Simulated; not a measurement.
**V_Rb in Rb2Ni3S4 (Fmmm), charge +1**

One charge state (+1) of a vacancy in Rb2Ni3S4 (Fmmm), run in a cell of 36 host atoms with 1 Rb taken out.

Calculated with an electronic-structure code; plane-wave PAW DFT, PBEsol; relaxation and single points of a defect supercell at fixed charge in a uniform background.

## (1) The structure

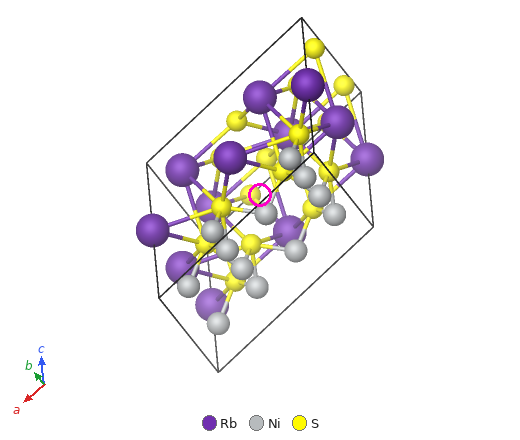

The cell as given, from a free direction (rubidium purple, nickel light grey, sulfur yellow). A ring marks the centre wherever it is empty. Some periodic images of atoms are drawn too.

The cell holds 35 atoms: 7 Rb, 12 Ni and 16 S. Its edges and angles: a = 11.438 Å, b = 11.438 Å, c = 7.399 Å, α = 101.5°, β = 101.5°, γ = 118.9°. It derives from Rb2Ni3S4 (space group Fmmm). Nearest the centre at fractional (0.330, 0.330, 0.318): S7 at 3.36 Å, S5 at 3.36 Å, S16 at 3.42 Å, S25 at 3.42 Å, S23 at 3.42 Å, S14 at 3.42 Å, Ni3 at 3.59 Å, Ni12 at 3.59 Å. The cell carries charge +1.

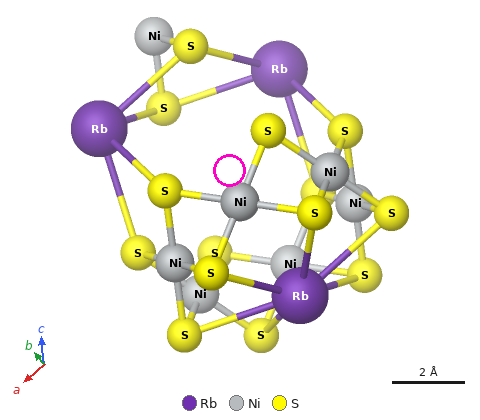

The atoms within 5 Å of the centre. A ring marks the centre wherever it is empty.

Structure file:

```xyz
35
Lattice="5.8096 9.8528 0.0000 5.8096 -9.8528 0.0000 -2.9048 0.0000 -6.8047" Properties=species:S:1:pos:R:3 pbc="T T T"
Rb    0.0000    0.0000   -4.6401
Ni    0.0000    0.0000    0.0000
Ni    1.4524    2.4632    0.0000
Ni    1.4524   -2.4632    0.0000
S     2.9048   -3.2741   -1.4204
S     0.0000   -3.2741   -5.3843
S     2.9048    3.2741   -1.4204
S     0.0000    3.2741   -5.3843
Rb    2.9048   -4.9264   -4.6401
Rb    5.8096   -4.9264   -2.1646
Ni    2.9048   -4.9264    0.0000
Ni    4.3572   -2.4632    0.0000
Ni    4.3572   -7.3896    0.0000
S     5.8096   -8.2005   -1.4204
S     2.9048   -8.2005   -5.3843
S     5.8096   -1.6523   -1.4204
S     2.9048   -1.6523   -5.3843
Rb    2.9048    4.9264   -4.6401
Rb    5.8096    4.9264   -2.1646
Ni    2.9048    4.9264    0.0000
Ni    4.3572    7.3896    0.0000
Ni    4.3572    2.4632    0.0000
S     5.8096    1.6523   -1.4204
S     2.9048    1.6523   -5.3843
S     5.8096    8.2005   -1.4204
S     2.9048    8.2005   -5.3843
Rb    5.8096    0.0000   -4.6401
Rb    8.7144    0.0000   -2.1646
Ni    5.8096    0.0000    0.0000
Ni    7.2620    2.4632    0.0000
Ni    7.2620   -2.4632    0.0000
S     8.7144   -3.2741   -1.4204
S     5.8096   -3.2741   -5.3843
S     8.7144    3.2741   -1.4204
S     5.8096    3.2741   -5.3843
```

Screening for the image-charge correction: ε∞ = (8.51, 8.48, 4.74), ε0 = (11.03, 10.99, 8.53), computed on the host (DFPT, PBEsol).

The cell's shortest repeat is 7.4 Å.

The total moment is held at 2 μB.

## (2) Relaxation, PBEsol

Each atom starts 0.05 Å or so off its site in a random direction: a symmetric start keeps its symmetry, and would miss off-centre moves and Jahn–Teller distortions. Forces are taken at the zone centre alone. The cell holds 1 electron fewer than the neutral one, with a uniform background that keeps it neutral on the whole. The moment is locked at 2 μB to get this spin state; other moments, where tried, are runs of their own.

Contents of qp1_M2.relax/input.yaml:

```yaml
crystal:
  lattice:
    - [2.90478861, 4.92638662, 0.0]
    - [2.90478861, -4.92638662, 0.0]
    - [-2.90478861, 0.0, -6.80468821]
  atoms:
    - { symbol: Rb, position: [0.34094938, 0.34094938, 0.68189876] }
    - { symbol: Rb, position: [0.65905062, 0.65905062, 0.31810124] }
    - { symbol: Ni, position: [0.0, 0.0, 0.0] }
    - { symbol: Ni, position: [0.5, 0.0, 0.0] }
    - { symbol: Ni, position: [0.0, 0.5, 0.0] }
    - { symbol: S, position: [0.27206653, 0.93666548, 0.20873202] }
    - { symbol: S, position: [0.06333452, 0.72793347, 0.79126798] }
    - { symbol: S, position: [0.93666548, 0.27206653, 0.20873202] }
    - { symbol: S, position: [0.72793347, 0.06333452, 0.79126798] }
  supercell: [2, 2, 1]
  defects: [{ vacancy: 1 }]
total_charge: 1
basis:
  ecutwfc: 420
  xc_grid: 2
hamiltonian:
  xc: pbesol
kpoints:
  mp_grid: { grid: [1, 1, 1] }
magnetization:
  spin_polarized: true
  initial_magnetization: 2
  spin_locking: { lock_magnetization: hard }
scf:
  occupations: { method: fixed }
  max_iter: 100
output:
  forces: true
  charged_corrections: { epsilon: [8.51, 8.48, 4.74], static_epsilon: [11.03, 10.99, 8.53] }
relax:
  f_tol: 0.01
  max_steps: 80
  random_displacement: { amplitude: 0.05, seed: 1153 }
checkpoint:
  write: "../qp1_M2.relax.run"
  compress: false
  write_wavefunctions: true
  write_every: 100000
```

On the command line:

```sh
$ dft run input.yaml --threads 4 --pin off --max-ram 6594MiB --backend cpu --events-out ev --progress --plain --runs-dir out
```

Numbers of over 12 decimals in the logs are rounded to 6 here.

What it wrote:

```text
[... repeated set-up lines and file paths are left out, and long positions are rounded to six places ...]
Engine: dft, aarch64-unknown-linux-gnu
Pseudopotentials: kind: paw
Pseudopotential: Rb, paw, valence charge 9, recommended cutoff 420 eV (normal), Rb.paw
Pseudopotential: Ni, paw, valence charge 18, recommended cutoff 420 eV (normal), Ni.paw
Pseudopotential: S, paw, valence charge 6, recommended cutoff 420 eV (normal), S.paw
Functional definition: PBEsol
  exchange = pbesol_x
  correlation = pbesol_c
Crystal: 35 atoms, lattice volume = 779.007 Å³
Basis set: ecut = 420 eV, 15247 PW (Γ), exchange–correlation on 160×160×100 points (8 copies of the dense FFT grid, shifted against one another)
Bands: 226, of which v1, the nominal top of the filled ones, is band 187 counted from 1 (186 counted from 0)
Symmetry: 1 space group operations
k-points: 1
Non-local potential: Rb, projectors of the file, l = 0: 3, l = 1: 2, l = 2: 2
Non-local potential: Ni, projectors of the file, l = 0: 3, l = 1: 2, l = 2: 3, l = 3: 1
Non-local potential: S, projectors of the file, l = 0: 2, l = 1: 2, l = 2: 2
PAW form: soft (Blöchl's): semilocal exchange-correlation on the pseudo side does not see the compensation charge
PAW frozen core: Rb, regenerated for the run's functional, and the local potential with it (the file was generated under x = pbe(κ = 0.804, μ = 0.219515), c = pbe(β = 0.066725))
PAW frozen core: Ni, regenerated for the run's functional, and the local potential with it (the file was generated under x = pbe(κ = 0.804, μ = 0.219515), c = pbe(β = 0.066725))
PAW frozen core: S, regenerated for the run's functional, and the local potential with it (the file was generated under x = pbe(κ = 0.804, μ = 0.219515), c = pbe(β = 0.066725))
PAW one-centre angular grid: Rb, 110 points (default); XC on 64 Gauss nodes
PAW one-centre angular grid: Ni, 590 points (default); XC on 64 Gauss nodes
PAW one-centre angular grid: S, 110 points (default); XC on 64 Gauss nodes
Initial density: superposition of atomic densities (chi_scale 0.1, normalization cell, long waves kept (reshape's long-wave potential 0.18 eV rms))
Starting moments: Σ|m| = 2 μB on 35 of 35 sites
Initial wavefunctions: pseudopotential atomic-orbital guess
Functional: x = pbesol(κ = 0.804, μ = 0.123457), c = pbesol(β = 0.046)
SCF iter   1: F=—  HF=-106394.449012 eV  |F-HF|=—  |Δ(HF+E_count)|=         —  Δρ=7.95e-2 (↑7.39e-2 ↓7.95e-2)  dr2=1.84e2  dr2_m=9.73e-2  M=2.000 μB ∫|m|=2.029 μB  β_m=0.30  ethr=3.10e-3  ⟨swp⟩=4.0  Hψ=1412  notcnv=0  defer=68
preconditioner: auto → Resta (q_TF=auto, 2.414 Å⁻¹)  ε∞=6.3  [insulator: Δε(μ)=0.161 eV  Ē_g=9.389 eV  n_scr=188 (ndim 8)  ℏωp=21.6 eV  f_vac=0.071  ε∞_Penn≈6.3]
[...]
Magnetization: 2.0000 μB (188.0000 up, 186.0000 down)
Absolute magnetization: 2.2246 μB (∫|ρ↑−ρ↓|, with the PAW one-centre terms)
Spin contamination: 0.0034 ħ² per cell (⟨S²⟩ above its minimum at these occupations)
Per-site moments (μB) at R_I (Å): [(0.00190614, 1.387012), (0.171769, 0.887759), (0.160386, 0.895969), [... 32 left out ...]
Free energy (F): -106368.468669 eV
Harris-Foulkes:  -106368.468674 eV  (|F-HF|=4.60e-6)
Internal energy: -106368.468669 eV  (E = F + TS)
E sigma→0 (E₀):  -106368.468669 eV
Fermi energy:    6.778867 (↑ 6.634073, ↓ 6.778867) eV
--- Per-component energies (eV) ---
  E_band       = -6189.495447
  E_kinetic    = 6470.570399
  E_local      = -85013.553912  (includes V_loc(G=0)·N_el)
  E_nonlocal   = 9334.645042
  E_hartree    = 36668.979029
  E_xc         = -3453.874047
  E_vxc        = -3660.591356  (∫ρ·V_xc dr)
  E_paw        = -46487.536538  (= ΣΔE_a)
  E_vpaw       = -6658.543595  (= ΣTr[D̂ρ^β])
  E_aug_tail   = 0.005690  (compensation charges beyond the density's cutoff)
  E_ewald      = -23891.928682
  E_core_change = 4.224350  (= ΣΔE_core)
  E_smearing   = -0.000000  (= −TS)
  E_closure    = -0.000000  (closes the sum)
  E_deformation_potential = 13.698046  (in the stress; not in F)
  Σ components = -106368.468669   (vs F -106368.468669, Δ=0.00e0)
--- Forces (eV/Å), atoms counted from 1 ---
  atom   1  Rb     0.14840234     0.02025741     0.10010182
  atom   2  Ni    -0.08044611    -0.20348144    -0.32333755
  atom   3  Ni    -0.03742798     0.15536297     0.11584125
  atom   4  Ni    -0.30653697     0.07977082    -0.29907761
  atom   5  S      0.15304922     0.14915504     0.35940841
  atom   6  S     -0.07106097     0.22600258     0.45819064
  atom   7  S     -0.12920523    -0.20932890    -0.21083015
  atom   8  S      0.24820915    -0.07629516    -0.26090247
[...]
atom  32  S      0.17858305    -0.04912623    -0.21897210
  atom  33  S      0.25780676    -0.06299991     0.37121604
  atom  34  S      0.18934351     0.36302743     0.07316893
  atom  35  S     -0.19352487     0.22621892    -0.22539277
  max |Σ_I F_I| component: 3.57e-4 eV/Å
--- Charged-cell corrections in eV (Makov–Payne, q = +1.000 e, ε = [11.030, 10.990, 8.530]) ---
  F (periodic)     = -106368.468669  (uncorrected; the corrections below are reported, never added to it)
  E_corr1          = +0.217922  (monopole, q²α_M/2ε̄L, of the cell on which ε is isotropic)
  F Makov-Payne    = -106368.250747  (F + E_corr1; no measured alignment; for a localised charge, not one spread in a band: unchecked)
  no potential alignment in this run, which stands beside a crystal: run the host's input off dft write-host-input, and read the two finished runs by dft place-levels (neither reads a slab, a wire or a sheet, whose cell leaves a vacuum)
--- Band table (eV) ---
  k-point 0 ↑: bands = ["-96.0712", "-96.0537", "-96.0105", "-96.0041", [... 218 left out ...] "12.6492", "12.7096", "12.7599", "12.7854"]
  k-point 0 ↓: bands = ["-95.8496", "-95.8472", "-95.8258", "-95.8194", [... 218 left out ...] "12.6643", "12.7306", "12.7713", "12.8076"]
End of that report.
Error: did not converge after 100 iterations: dr2 = 1.21e-1 (threshold 2.99e-5), under the density mixer `msr1`, which `scf.mixing.algorithm: auto` chose by the deck's other keys (type `scf.mixing.algorithm: msr1` to keep it); [...]
```

Wall time 1.7 min (4 threads of Arm Neoverse V2, shared host); peak memory 1.3 GiB.

The run stopped without converging, so none of its numbers is a property of the system.

The program's message: “Error: did not converge after 100 iterations: dr2 = 1.21e-1 (threshold 2.99e-5), under the density mixer `msr1`, which `scf.mixing.algorithm: auto` chose by the deck's other keys (type `scf.mixing.alg …”

(Continued in part 2 of 4.)

[Logs are printed without paths, hosts, clocks, repeated set-up lines and the standing remarks that a program may print on its own settings, such as how far it seeks lower states.]

[Hosts, paths, dates, database ids (printed as entryN), source tags and the programs' standing remarks are cut or masked in the printed files.]

[A defect's name tells the site on which it was built; relaxed atoms can leave that site.]

[For some hosts the program warned that the k-mesh of the response run may be too coarse for force constants and the static dielectric constant; such warnings are not shown here.]
